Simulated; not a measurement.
# GaP: how the gap follows the volume

GaP (space group F4̄3m, No. 216), a = 5.451 Å. The volume was set and the cell shape and atoms relaxed; bands by the unnamed code with r²SCAN and spin–orbit coupling. The gap is that between the band edges, searched over the whole zone.

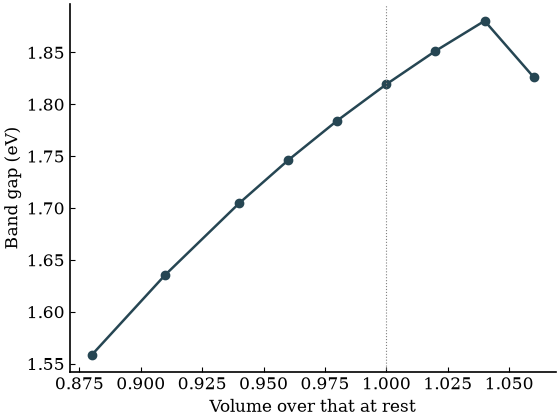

Around the cell at rest the gap widens as the crystal expands: dE_g/d(ln V) is 1.7 eV, or −19 meV/GPa. r²SCAN as a rule gives gaps that are too small; their change with strain is more reliable.

Unless a measurement is named, the values are calculated.

Measured cost of this study's runs, whether or not they are used above (unnamed code, r2SCAN, spin-orbit, GaP, 2 atoms, cutoff 500 eV), all on 4 threads of Intel Xeon at 2.50GHz (Skylake/Cascade Lake), shared host:

| run | k-mesh | dense mesh | runs | wall time |
| --- | --- | --- | --- | --- |
| SCF | 6×6×6 | – | 1 | 7.2 s |
| cell relaxation | 8×8×8 | – | 2 | 21 to 40 s each |
| SCF | 8×8×8 | – | 9 | 8.2 to 13 s each |
| SCF, dense-mesh levels and bands, from a saved state | 8×8×8 | 14×14×14 | 9 | 23 to 32 s each |
| SCF and states at listed k-points, from a saved state | 8×8×8 | – | 24 | 11 to 42 s each |

Each time is that of one step. Some steps read the files of earlier runs, which need not all be listed here.
